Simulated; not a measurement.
**WSeS: single-point calculation**

The run: single-point calculation of WSeS (P3m1, 6 atoms in the cell). Method and program: DFT r2SCAN, scalar-relativistic, plane waves, PAW, no spin polarisation.

The structure derives from a Materials Project entry.

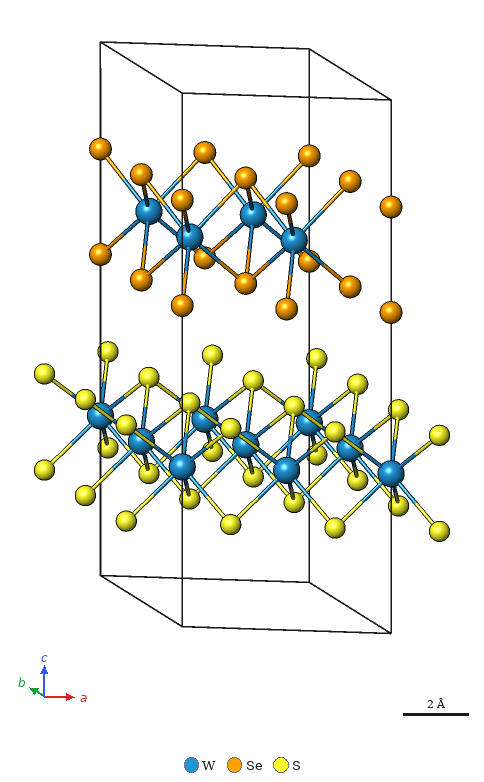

Figure 1. The input geometry (ball-and-stick view of the 2 × 2 repeat of the cell, with the vacuum cut short, seen slightly off an axis; bonded neighbours outside the cell are drawn too). An atom can appear more than once, as a periodic image. Near neighbours in the periodic cell (some may lie outside the picture): W has 6 S at 2.42 to 2.43 Å; W has 6 Se at 2.52 Å; Se has 3 W at 2.52 Å; S has 3 W at 2.42 to 2.43 Å.

Key numbers

```json
{"quantity": "outcome", "value": "converged"}
{"quantity": "space group (tolerance 0.01 Å)", "value": "P3m1 (156)"}
{"quantity": "electrons treated", "value": "72"}
{"quantity": "free energy", "value": "−33566.9158 eV"}
{"quantity": "Fermi energy", "value": "4.687 eV"}
{"quantity": "gap on the k-point mesh", "value": "0.88 eV"}
{"quantity": "largest force (length of the vector)", "value": "0.028 eV/Å"}
{"quantity": "hardware", "value": "2 threads of Arm Neoverse N1, 98 GiB of memory available, shared host"}
{"quantity": "wall time", "value": "33 s (CPU time 64 s)"}
{"quantity": "peak memory", "value": "0.86 GiB"}
```

Spin–orbit coupling is left out, which matters for W.

Input file
```yaml
crystal:
  lattice:
    - [3.2478306547, 0.0, 0.0]
    - [-1.6239153274, 2.8127038542, 0.0]
    - [0.0, 0.0, 22.77338267]
  atoms:
    - { symbol: W, position: [0.0, 0.0, 0.15054715] }
    - { symbol: W, position: [0.33333333, 0.66666667, 0.4513228] }
    - { symbol: Se, position: [0.0, 0.0, 0.52538137] }
    - { symbol: Se, position: [0.0, 0.0, 0.37720394] }
    - { symbol: S, position: [0.33333333, 0.66666667, 0.08304627] }
    - { symbol: S, position: [0.33333333, 0.66666667, 0.21810246] }
basis:
  ecutwfc: 500
  fft_grid_basis: typed
kpoints:
  mp_grid: { grid: [9, 9, 2] }
hamiltonian:
  xc: r2scan
  pseudopotentials: { kind: paw }
scf:
  occupations: { method: gaussian, width: 0.05 }
  n_extra_bands: 6
output:
  forces: true
  stress: false
  eigenvalues: true
  bader: false
  write_density: false
  volumetric_format: npy
  band_densities:
    - { e_range: [-1.04, -0.43] }
    - { e_range: [0.43, 1.04] }
    - { e_range: [-7.68, -5.25] }
    - { e_range: [-5.25, -2.85] }
    - { e_range: [-7.69, -0.41] }
    - { e_range: [-16.51, -13.35] }
  dos:
    e_range: [-30, 8]
    de: 0.02
    method: { smearing: { sigma: 0.03, scheme: gaussian } }
    projected: { site_lists: { S: [S], Se: [Se], W: [W] } }
checkpoint:
  read: start.run
  write: ck
  compress: false
  write_wavefunctions: false
  write_every: 100000
```

Launch command:
```bash
dft run input.yaml --threads 2 --pin off --max-ram 4096MiB --backend cpu --events-out ev --progress --plain --runs-dir out
```

The program's output
```
scf.n_extra_bands = 6 over 36 filled bands (N_el = 72.0): the run solves 42 bands
Engine: dft, aarch64-unknown-linux-gnu
Pseudopotentials: kind: paw
Pseudopotential: W, paw, valence charge 14, recommended cutoff 500 eV (meta_gga), W.paw
Pseudopotential: Se, paw, valence charge 16, recommended cutoff 500 eV (meta_gga), Se.paw
Pseudopotential: S, paw, valence charge 6, recommended cutoff 500 eV (meta_gga), S.paw
Functional definition: r2SCAN
  parameter k0 = 0.174
  parameter k1 = 0.065
  parameter a1 = 4.9479
  exchange = r2scan_x(k0 = k0, k1 = k1, a1 = a1)
  correlation = r2scan_c
Crystal: 6 atoms, lattice volume = 208.039 Å³
Basis set: ecut = 500 eV, 5213 PW (Γ), exchange–correlation on 96×96×720 points (64 copies of the dense FFT grid, shifted against one another)
Bands: 42, of which v1, the nominal top of the filled ones, is band 36 counted from 1 (35 counted from 0)
Symmetry: 6 space group operations
Space group: P3m1 (ITA 156), of the structure as read, at distance tolerance 5.9e-5 Å
k-points: 24 of 162 (time reversal used)
Non-local potential: W, projectors of the file, l = 0: 3, l = 1: 2, l = 2: 2, l = 3: 1
Non-local potential: Se, projectors of the file, l = 0: 2, l = 1: 2, l = 2: 3, l = 3: 1
Non-local potential: S, projectors of the file, l = 0: 2, l = 1: 2, l = 2: 2
PAW form: soft (Blöchl's): semilocal exchange-correlation on the pseudo side does not see the compensation charge
PAW frozen core: W, regenerated for the run's functional (the file was generated under x = pbe(κ = 0.804, μ = 0.2195149727645171), c = pbe(β = 0.06672455060314922))
PAW frozen core: Se, regenerated for the run's functional (the file was generated under x = pbe(κ = 0.804, μ = 0.2195149727645171), c = pbe(β = 0.06672455060314922))
PAW frozen core: S, regenerated for the run's functional (the file was generated under x = pbe(κ = 0.804, μ = 0.2195149727645171), c = pbe(β = 0.06672455060314922))
PAW one-centre angular grid: W, 590 points (default); XC on 160 Gauss nodes
PAW one-centre angular grid: Se, 590 points (default); XC on 160 Gauss nodes
PAW one-centre angular grid: S, 302 points (default); XC on 160 Gauss nodes
Initial density: read from a saved state, or passed on in memory by an earlier SCF of this step, an earlier step, the calling program or the single point that the run made first
Stability of the state it starts from, as read at its close in the unpolarized treatment: not read negative (Ritz values of 1 − χ₀K, real part plus size of imaginary part, from 0.96 to 1.1, by its mixing steps under the symmetry group of the SCF that read it)
Initial wavefunctions: pseudopotential atomic-orbital guess
Functional: x = r2scan, c = r2scan; τ floored in thin density (d = 2e-4 eV/Å³)
iter 1 solved again at ethr=7.03e-8 eV; its pass at ethr=3.10e-3 eV (dr2=5.06e-5 eV) is discarded
SCF iter   1: F=—  HF=-33566.915826 eV  |F-HF|=—  |Δ(HF+E_count)|=         —  Δρ=2.62e-6  dr2=4.37e-8  dr2_τ=2.38e-9  ethr=7.03e-8  ⟨swp⟩=5.0  Hψ=7797  notcnv=0
preconditioner: auto → Resta (q_TF=auto, 2.286 Å⁻¹)  ε∞=4.3  [insulator: Δε(μ)=0.878 eV  Ē_g=8.533 eV  σ=0.050 eV  W_gap=1.00  n_scr=34 (ndim 8)  ℏωp=15.4 eV  f_vac=0.433  D(μ)=0.00/eV (n_scr^D=0)  ε∞_Penn≈4.3  vacuum switching on, ρ_ref=5.3e-3 e/Å³]
SCF iter   2: F=-33566.915826 eV  HF=-33566.915826 eV  |F-HF|=3.68e-9  |Δ(HF+E_count)|=   5.83e-7  Δρ=1.35e-6  dr2=1.59e-8  dr2_τ=2.29e-9  ethr=6.07e-11  ⟨swp⟩=10.5  Hψ=5286  notcnv=0
SCF 1 converged in 2 iterations: F = -33566.915826 eV  dr2 = 1.59e-8
  greatest PAW one-centre occupation: 1.000 electrons in one spin orbital (limit 2), on the Se atom at site 2 (counted from 0), in its partial waves of l = 2
SCF converged after 2 iterations
Free energy (F): -33566.915826 eV
Harris-Foulkes:  -33566.915826 eV  (|F-HF|=3.68e-9)
Internal energy: -33566.915826 eV  (E = F + TS)
E sigma→0 (E₀):  -33566.915826 eV
Fermi energy:    4.687028 eV
--- Per-component energies (eV) ---
  E_band       = -1659.341230
  E_kinetic    = 1355.617656
  E_local      = -51047.659098  (includes V_loc(G=0)·N_el)
  E_nonlocal   = -1130.757573
  E_hartree    = 24951.421831
  E_xc         = -879.200201
  E_vxc        = -921.996439  (∫ρ·V_xc dr)
  E_paw        = -22255.733380  (= ΣΔE_a)
  E_vpaw       = 136.302658  (= ΣTr[D̂ρ^β])
  E_aug_tail   = -0.000518  (compensation charges beyond the density's cutoff)
  E_vtau       = 46.332976  (kinetic-family band-sum trace: ∫τ·v_τ [+ j·A + Jᵃ·Aᵃ] dr)
  E_ewald      = 15444.320429
  E_core_change = -4.924972  (= ΣΔE_core)
  E_smearing   = -0.000000  (= −TS)
  E_closure    = 0.000000  (closes the sum)
  Σ components = -33566.915826   (vs F -33566.915826, Δ=0.00e0)
--- Forces (eV/Å), atoms counted from 1 ---
  atom   1  W     -0.00000000    -0.00000000     0.01135602
  atom   2  W      0.00000000     0.00000000    -0.01074713
  atom   3  Se    -0.00000000    -0.00000000    -0.02789577
  atom   4  Se    -0.00000000    -0.00000000     0.01926594
  atom   5  S      0.00000000     0.00000000     0.00053119
  atom   6  S      0.00000000     0.00000000     0.00749342
  max |Σ_I F_I| component: 3.67e-6 eV/Å
--- Band table (eV; the first three rows and the last of 24) ---
  k-point 0: bands = ["-72.4516", "-71.5992", "-44.1489", "-44.1489", "-44.1481", "-44.1481", "-44.1178", "-44.1178", "-44.1157", "-44.1157", "-44.1045", "-44.1014", "-36.0379", "-35.9515", "-35.9515", "-35.2713", "-35.0947", "-35.0947", "-11.7939", "-11.3333", "-10.0530", "-9.9750", "-2.9065", "-2.3541", "0.3233", "0.3233", "1.2938", "1.5832", "1.5832", "1.8611", "1.8611", "2.0130", "3.0711", "3.0711", "3.5994", "4.0067", "6.4431", "6.4431", "6.6718", "6.6718", "7.5216", "7.5216"]
  k-point 1: bands = ["-72.4516", "-71.5992", "-44.1489", "-44.1489", "-44.1481", "-44.1481", "-44.1178", "-44.1178", "-44.1157", "-44.1157", "-44.1045", "-44.1014", "-36.0379", "-35.9515", "-35.9515", "-35.2713", "-35.0947", "-35.0947", "-11.7939", "-11.3333", "-10.0530", "-9.9750", "-2.9065", "-2.3542", "0.3233", "0.3233", "1.2938", "1.5832", "1.5832", "1.8611", "1.8611", "2.0130", "3.0711", "3.0711", "3.5994", "4.0067", "6.4431", "6.4431", "6.6718", "6.6718", "7.5216", "7.5216"]
  k-point 2: bands = ["-72.4500", "-71.5976", "-44.1488", "-44.1482", "-44.1482", "-44.1474", "-44.1180", "-44.1179", "-44.1161", "-44.1158", "-44.1042", "-44.1011", "-36.0316", "-35.9859", "-35.9595", "-35.2641", "-35.1289", "-35.1026", "-11.6007", "-11.1297", "-9.9764", "-9.8831", "-2.6796", "-2.0998", "-0.1474", "0.5095", "0.6836", "1.2974", "1.2988", "1.3840", "2.0544", "2.1264", "2.7439", "3.0170", "3.5242", "3.8238", "6.3528", "6.3608", "6.4985", "6.8029", "6.9828", "7.2192"]
  k-point 23: bands = ["-72.4359", "-71.5834", "-44.1468", "-44.1450", "-44.1448", "-44.1445", "-44.1203", "-44.1193", "-44.1175", "-44.1171", "-44.1016", "-44.0981", "-36.1681", "-36.1367", "-35.9771", "-35.3088", "-35.2787", "-35.2020", "-9.5212", "-9.2602", "-8.7526", "-8.6975", "-2.3064", "-1.9443", "-1.4827", "-1.3540", "-1.0446", "-0.5464", "-0.3948", "0.1851", "0.3517", "0.6601", "1.2142", "1.6261", "3.4679", "4.2482", "5.1259", "6.1807", "7.0481", "7.3774", "7.6538", "8.0599"]
--- Band densities, each state counted as filled ---
  window                                       electrons  max residual (eV)  cut levels
  e_range: [-1.04, -0.43]                       0.666667             2.0e-6           0
  e_range: [0.43, 1.04]                         0.345679             4.0e-4           0
  e_range: [-7.68, -5.25]                       8.444444             2.1e-6           0
  e_range: [-5.25, -2.85]                      10.839506             2.2e-6           0
  e_range: [-7.69, -0.41]                      28.000000             2.3e-6           0
  e_range: [-16.51, -13.35]                     8.000000             2.3e-6           0
```

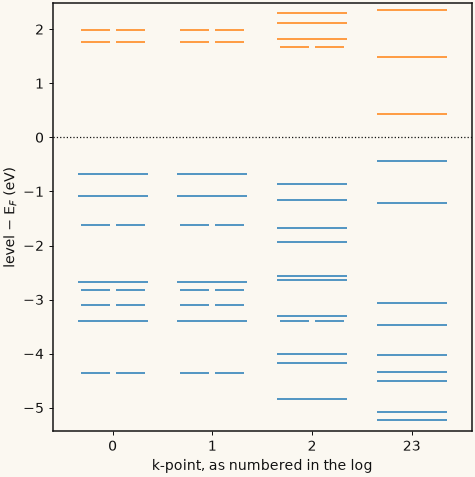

Figure 2. Kohn–Sham levels near the Fermi level (dotted) at the few k-points that the log prints; levels within 0.02 eV of each other stand side by side. Among these points the highest filled and lowest empty levels are 0.88 eV apart, which is the gap on the mesh.
